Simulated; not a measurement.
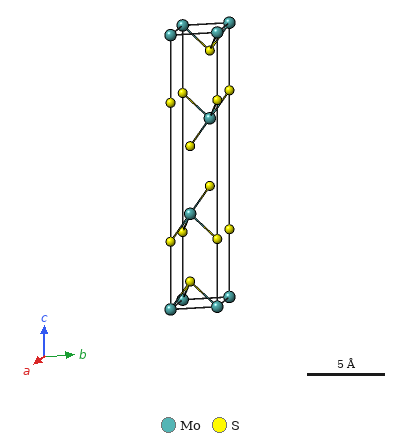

**Figure 1.** The input geometry (ball-and-stick view of the cell 3 times as large as that of the calculation, set on its symmetry axes, seen slightly off an axis). An atom can appear more than once, as a periodic image. Near neighbours in the periodic cell (some may lie outside the picture): Mo has 6 S at 2.42 Å; S has 3 Mo at 2.42 Å.

**Run report: MoS2, single-point calculation**

The run: single-point calculation of MoS2 (3 atoms in the cell). Method and program: DFT, PBE, plane waves, PAW, spin-polarised.

The structure derives from an entry of the Crystallography Open Database. Some settings of this run were made unusual or wrong on purpose.

**Input file**
```yaml
crystal:
  lattice:
    - [1.585292972146, 0.9152693241962, 6.116597747284]
    - [-1.585292972146, 0.9152693241962, 6.116597747284]
    - [6.248057969987e-35, -1.830538648442, 6.116597747277]
  atoms:
    - { symbol: Mo, position: [2.521630196635e-19, 2.521630196635e-19, 2.521630196589e-19], spin: 2.0 }
    - { symbol: S, position: [0.7532621580392, 0.7532621580392, 0.7532621580392] }
    - { symbol: S, position: [0.2467378419608, 0.2467378419608, 0.2467378419608] }
basis:
  ecutwfc: 420
  ecutrho_ratio: 4
kpoints:
  mp_grid: { grid: [8, 8, 8] }
hamiltonian:
  xc: pbe
scf:
  occupations: { method: fermi_dirac, width: 1.0 }
  max_iter: 100
output:
  forces: true
  stress: true
magnetization:
  spin_polarized: true
```

Run on 4 threads of Arm Neoverse V2, 24 GiB of memory available, shared host.

Command:
```bash
dft run input.yaml --threads 4 --pin off --max-ram 8192MiB --backend cpu --events-out ev --progress --plain --runs-dir out
```

**The program's output**
```
basis.fft_grid_basis auto: the FFT boxes are laid along the combinations [[1, 0, -1], [0, 1, -1], [0, 0, 1]] of the cell's own vectors, 3.171, 3.171 and 6.385 Å long. The dense box has 24×24×45 points. Along the cell's own vectors, as sized, it would have 45×45×45, 3.52 times as many. Of the 12 symmetry operations that the crystal satisfies within crystal.symmetry.tolerance (time reversal apart; of a slab, those that keep its plane) the dense box along the cell's own vectors carries 12, and the one as laid loses 8 of those. basis.fft_grid_basis: typed keeps the cell's own vectors: state it where this run's energies or levels are differenced outside the engine with another run's, or held beside a run that keeps those vectors.
band count auto-derived: 26 (N_el = 26.0; filled up to band 13; 18 by the electrons, moments and atoms)
Engine: dft, aarch64-unknown-linux-gnu
Pseudopotentials: kind: paw
Pseudopotential: Mo, paw, valence charge 14, recommended cutoff 420 eV (normal), Mo.paw
Pseudopotential: S, paw, valence charge 6, recommended cutoff 420 eV (normal), S.paw
Functional definition: PBE
  parameter kappa = 0.804
  parameter beta = 0.06672455060314922
  exchange = pbe_x(kappa = kappa, mu = beta*pi^2/3)
  correlation = pbe_c(beta = beta)
Crystal: 3 atoms, lattice volume = 53.250 Å³
Basis set: ecut = 420 eV, 1023 PW (Γ), FFT grids on a1−a3, a2−a3, a3, exchange–correlation on 48×48×90 points (8 copies of the dense FFT grid, shifted against one another)
Bands: 26, of which v1, the nominal top of the filled ones, is band 13 counted from 1 (12 counted from 0)
Symmetry: 12 space group operations
Space group: R-3m (ITA 166), of the structure as read, at distance tolerance 3.8e-5 Å
Magnetic group: BNS 166.97 (UNI 1327), of the structure as read, at distance tolerance 3.8e-5 Å
k-points: 65 of 512
Non-local potential: Mo, projectors of the file, l = 0: 3, l = 1: 2, l = 2: 2, l = 3: 1
Non-local potential: S, projectors of the file, l = 0: 2, l = 1: 2, l = 2: 2
PAW form: soft (Blöchl's): semilocal exchange-correlation on the pseudo side does not see the compensation charge
PAW one-centre angular grid: Mo, 590 points (default); XC on 64 Gauss nodes
PAW one-centre angular grid: S, 110 points (default); XC on 64 Gauss nodes
Initial density: superposition of atomic densities (chi_scale 0.1, normalization cell)
Starting moments: Σ|m| = 2 μB on 1 of 3 sites
Initial wavefunctions: pseudopotential atomic-orbital guess
Functional: x = pbe(κ = 0.804, μ = 0.2195149727645171), c = pbe(β = 0.06672455060314922)
SCF iter   1: F=—  HF=-6765.901247 eV  |F-HF|=—  |Δ(HF+E_count)|=         —  Δρ=6.40e-2 (↑6.40e-2 ↓2.81e-2)  dr2=3.15e0  dr2_m=6.84e-1  M=0.215 μB ∫|m|=0.278 μB  β_m=0.30  ethr=3.10e-3  ⟨swp⟩=5.1  Hψ=16524  notcnv=0
Mixer restart at iter 1: flushing history
preconditioner: auto → Kerker (q_TF=auto, 2.421 Å⁻¹)  [metal: Δε(μ)=0.027 eV  Ē_g=13.935 eV  σ=1.000 eV  W_gap=0.01  n_scr=16 (ndim 8)  ℏωp=21.6 eV  f_vac=0.000  D(μ)=1.51/eV (n_scr^D=4)]
spin=Collinear: Kerker preconditioning applied to the charge; magnetization (m = ρ↑ − ρ↓) channel mixes plain (no charge-response kernel on spin).
SCF iter   2: F=—  HF=-6765.177839 eV  |F-HF|=—  |Δ(HF+E_count)|=   7.23e-1  Δρ=4.39e-2 (↑4.39e-2 ↓2.12e-2)  dr2=1.27e0  dr2_m=3.57e-1  M=0.170 μB ∫|m|=0.224 μB  β_m=0.60  ethr=3.10e-3  ⟨swp⟩=1.2  Hψ=4633  notcnv=0
SCF iter   3: F=—  HF=-6764.635143 eV  |F-HF|=—  |Δ(HF+E_count)|=   5.43e-1  Δρ=8.28e-3 (↑4.78e-3 ↓8.28e-3)  dr2=1.21e-1  dr2_m=1.03e-2  M=0.040 μB ∫|m|=0.067 μB  β_m=0.80  ethr=3.10e-3  ⟨swp⟩=2.4  Hψ=5391  notcnv=0
SCF iter   4: F=—  HF=-6764.653859 eV  |F-HF|=—  |Δ(HF+E_count)|=   1.87e-2  Δρ=2.28e-3 (↑2.28e-3 ↓1.86e-3)  dr2=1.88e-2  dr2_m=2.35e-4  M=0.006 μB ∫|m|=0.015 μB  β_m=0.90  ethr=4.66e-4  ⟨swp⟩=2.1  Hψ=6152  notcnv=0
SCF iter   5: F=—  HF=-6764.652092 eV  |F-HF|=—  |Δ(HF+E_count)|=   1.77e-3  Δρ=6.38e-4 (↑6.38e-4 ↓6.06e-4)  dr2=2.68e-3  dr2_m=2.98e-6  M=0.000 μB ∫|m|=0.002 μB  β_m=0.95  ethr=7.24e-5  ⟨swp⟩=2.8  Hψ=5403  notcnv=0
SCF iter   6: F=—  HF=-6764.652327 eV  |F-HF|=—  |Δ(HF+E_count)|=   2.35e-4  Δρ=2.85e-4 (↑2.47e-4 ↓2.85e-4)  dr2=2.63e-4  dr2_m=1.27e-6  M=-0.001 μB ∫|m|=0.001 μB  β_m=0.97  ethr=1.03e-5  ⟨swp⟩=2.0  Hψ=4485  notcnv=0
SCF iter   7: F=—  HF=-6764.652440 eV  |F-HF|=—  |Δ(HF+E_count)|=   1.13e-4  Δρ=1.16e-4 (↑1.16e-4 ↓1.00e-4)  dr2=7.00e-5  dr2_m=5.21e-8  M=-0.000 μB ∫|m|=0.000 μB  β_m=0.99  ethr=1.01e-6  ⟨swp⟩=2.1  Hψ=5212  notcnv=0
SCF iter   8: F=—  HF=-6764.652458 eV  |F-HF|=—  |Δ(HF+E_count)|=   1.86e-5  Δρ=2.23e-5 (↑2.23e-5 ↓1.73e-5)  dr2=7.86e-7  dr2_m=3.12e-8  M=-0.000 μB ∫|m|=0.000 μB  β_m=0.99  ethr=2.69e-7  ⟨swp⟩=2.2  Hψ=4875  notcnv=0
SCF iter   9: F=—  HF=-6764.652460 eV  |F-HF|=—  |Δ(HF+E_count)|=   1.65e-6  Δρ=7.57e-6 (↑7.57e-6 ↓6.69e-6)  dr2=2.68e-7  dr2_m=2.62e-10  M=0.000 μB ∫|m|=0.000 μB  β_m=1.00  ethr=3.02e-9  ⟨swp⟩=2.0  Hψ=5576  notcnv=0
SCF iter  10: F=—  HF=-6764.652460 eV  |F-HF|=—  |Δ(HF+E_count)|=   3.58e-8  Δρ=9.12e-7 (↑9.12e-7 ↓8.23e-7)  dr2=1.01e-9  dr2_m=1.15e-10  M=0.000 μB ∫|m|=0.000 μB  β_m=1.00  ethr=1.03e-9  ⟨swp⟩=2.4  Hψ=5137  notcnv=0
SCF iter  11: F=-6764.652460 eV  HF=-6764.652460 eV  |F-HF|=2.18e-11  |Δ(HF+E_count)|=   2.48e-9  Δρ=2.44e-7 (↑2.44e-7 ↓1.76e-7)  dr2=1.51e-10  dr2_m=3.11e-12  M=0.000 μB ∫|m|=0.000 μB  ethr=3.90e-12  ⟨swp⟩=1.1  Hψ=9535  notcnv=0
SCF 1 converged in 11 iterations: F = -6764.652460 eV  dr2 = 1.51e-10
  greatest PAW one-centre occupation: 0.998 electrons in one spin orbital (limit 2), on the Mo atom at site 0 (counted from 0), in its partial waves of l = 0
```

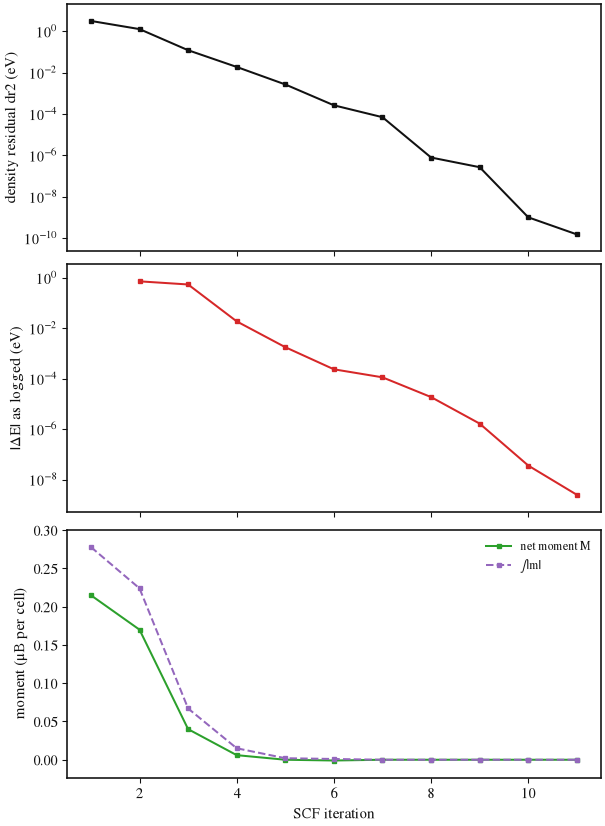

**Figure 2.** Convergence of the self-consistent field: density residual dr2, size of the energy change and magnetic moment against the SCF iteration. The residual falls at every step. The net moment goes from 0.2 to 0.0 μB per cell, and ∫|m| falls to zero.

```
WARN: the starting moments were not kept: the SCF closed with an absolute magnetisation of 3.2e-6 μB, where they sum to 2 μB in size (1 site). That is at most 0.1 of that sum. Measured as dr2_m measures the in/out step, that magnetisation stands 1.6e-12 eV from none, at or under the dr2_threshold of 1.0e-7 eV: it is no larger than a step whose dr2_m would equal this threshold. The system may hold no moment; this SCF shows only that its start led to no more than that. To try another start: raise the starting moments (crystal.atoms[].spin, magnetization.per_species, magnetization.initial_magnetization, or on a non-collinear deck that types none of these the spinor_matrix: blocks that start its atoms; where the total moment is fixed, keep their sum and leave initial_magnetization as it is; typed ones take the place of any that the run laid by itself, positive ones on a crystal's lanthanoids without a Hubbard term where scf.initial_density.shell_occupations: [] is typed) or, if the notice of its spin-set hold's release reads "site moments contracting" or "site moments show no strong build", lengthen the hold (scf.mixing.spin_hold: { on: { confirm: 4 } }). Each may lead to a state that holds a moment. A second SCF, from the converged charge density, with the starting moments and any scf.initial_density.shell_occupations laid on it anew, would have followed, and was not run: the deck does not ask for one (magnetization.retry_lost_moments is false, the default). To let it run, set magnetization.retry_lost_moments: true and run the deck again, where that key's refused combinations let it; where memory then withholds it, that run's warning says so.
SCF converged after 11 iterations
Magnetization: 0.0000 μB (13.0000 up, 13.0000 down)
Absolute magnetization: 0.0000 μB (∫|ρ↑−ρ↓|, with the PAW one-centre terms)
Spin contamination: 0.0000 ħ² per cell (⟨S²⟩ above its minimum at these occupations)
Per-site moments (μB) at R_I (Å): [(1.6496780880819506e-6, 0.9999039562699699), (-4.0559368353025177e-7, 0.9999039562699701), (-4.05593683556273e-7, 0.9999039562699699)]
Free energy (F): -6764.652460 eV
Harris-Foulkes:  -6764.652460 eV  (|F-HF|=2.18e-11)
Internal energy: -6759.037273 eV  (E = F + TS)
E sigma→0 (E₀):  -6761.844867 eV
Entropy (-TS):   -5.615187 eV (-1871.729 meV/atom)
Fermi energy:    11.109434 eV
--- Per-component energies (eV) ---
  E_band       = -145.777759
  E_kinetic    = 659.507002
  E_local      = -1900.904798  (includes V_loc(G=0)·N_el)
  E_nonlocal   = 201.465179
  E_hartree    = 726.398799
  E_xc         = -377.961941
  E_vxc        = -404.289339  (∫ρ·V_xc dr)
  E_paw        = -4402.337561  (= ΣΔE_a)
  E_vpaw       = -154.353829  (= ΣTr[D̂ρ^β])
  E_aug_tail   = 0.000046  (compensation charges beyond the density's cutoff)
  E_ewald      = -1665.203998
  E_smearing   = -5.615187  (= −TS)
  E_closure    = 0.000000  (closes the sum)
  Σ components = -6764.652460   (vs F -6764.652460, Δ=0.00e0)
--- Forces (eV/Å), atoms counted from 1 ---
  atom   1  Mo    -0.00000000     0.00000000     0.00000000
  atom   2  S      0.00000000    -0.00000000     0.64903276
  atom   3  S      0.00000000     0.00000000    -0.64903276
  max |Σ_I F_I| component: 1.11e-16 eV/Å
--- Stress (GPa, compression-positive) ---
       13.061937       0.000000      -0.000000
        0.000000      13.061937       0.000000
       -0.000000       0.000000       9.490049
  P = ⅓ Tr σ = 11.8713 GPa (118.713 kbar)
```

**Outcome**

```json
{"quantity": "outcome", "value": "converged"}
{"quantity": "space group (tolerance 0.01 Å)", "value": "R-3m (166)"}
{"quantity": "electrons treated", "value": "26"}
{"quantity": "free energy", "value": "−6764.6525 eV"}
{"quantity": "Fermi energy", "value": "11.109 eV"}
{"quantity": "net moment of the cell", "value": "0.00 μB"}
{"quantity": "integrated absolute moment", "value": "0.00 μB"}
{"quantity": "pressure", "value": "11.87 GPa"}
{"quantity": "largest force (length of the vector)", "value": "0.649 eV/Å"}
{"quantity": "wall time", "value": "2.8 s (CPU time 10 s)"}
{"quantity": "peak memory", "value": "0.43 GiB"}
```

**Diagnosis**

The input was spoiled on purpose: a smearing of electronvolts (`scf.occupations`). So wide a smearing fills empty bands and washes out gaps and moments. The program still converged, but the numbers can't be taken as results for the intended system. The program warns: some starting moments were not kept.
